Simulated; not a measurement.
System: InP (slab), 12 atoms in the cell.

```yaml
crystal:
  lattice:
    - [5.45913, 0.00000, 0.00000]
    - [0.00000, 5.45913, 0.00000]
    - [0.00000, 0.00000, 29.52932]
  atoms:
    - { symbol: In, position: [0.50000, 0.00000, 0.26413] }
    - { symbol: In, position: [0.00000, 0.50000, 0.26413] }
    - { symbol: P, position: [0.50000, 0.50000, 0.25902] }
    - { symbol: P, position: [0.00000, 0.00000, 0.25763] }
    - { symbol: In, position: [0.00000, 0.00000, 0.34770] }
    - { symbol: In, position: [0.50000, 0.50000, 0.34848] }
    - { symbol: P, position: [0.00000, 0.50000, 0.35845] }
    - { symbol: P, position: [0.50000, 0.00000, 0.35845] }
    - { symbol: In, position: [0.50000, 0.00000, 0.44757] }
    - { symbol: In, position: [0.00000, 0.50000, 0.44757] }
    - { symbol: P, position: [0.50000, 0.50000, 0.43803] }
    - { symbol: P, position: [0.00000, 0.00000, 0.47901] }
```

Computed with an electronic-structure code: DFT PBEsol, scalar-relativistic, plane waves, PAW, no spin polarisation, 7×7×1 k mesh, 420 eV cutoff, Gaussian smearing of 0.1 eV.

What does the potential across the slab give for the work function?

The work function is 5.35 eV at the right face and 4.63 eV at the left. The vacuum level is 0.73 eV higher at the right than at the left, so the slab carries a dipole along its normal; the ramp in the vacuum, at or near the edge of the plot, is the dipole correction that keeps each side flat. The outermost atoms are 6.5 Å apart, which leaves 23.0 Å of vacuum in a cell 29.5 Å high.

The atoms aren't at rest in this cell (largest force 0.8 eV/Å), so the relaxed material can differ.

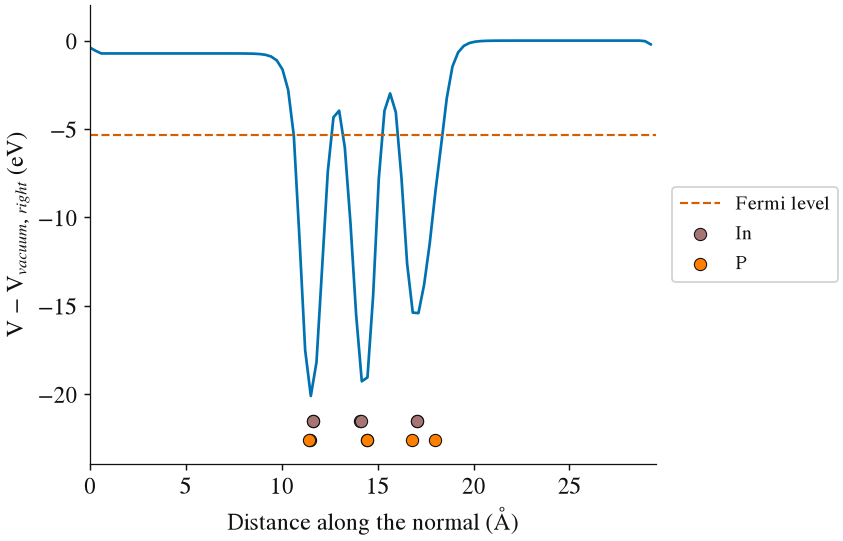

Plane-averaged electrostatic potential energy of an electron across the slab; circles at the bottom mark the heights of the atoms.

The PBEsol single point behind this (12 atoms in its input) took 29 s of wall time on 4 threads of Arm Neoverse V1, with a peak memory of 1.6 GiB. The command was `dft run input.yaml --threads 4 --pin off --max-ram 10240MiB --backend cpu --events-out ev --progress --plain --runs-dir out`. The host was shared, so the time is rough. The program was a development build.
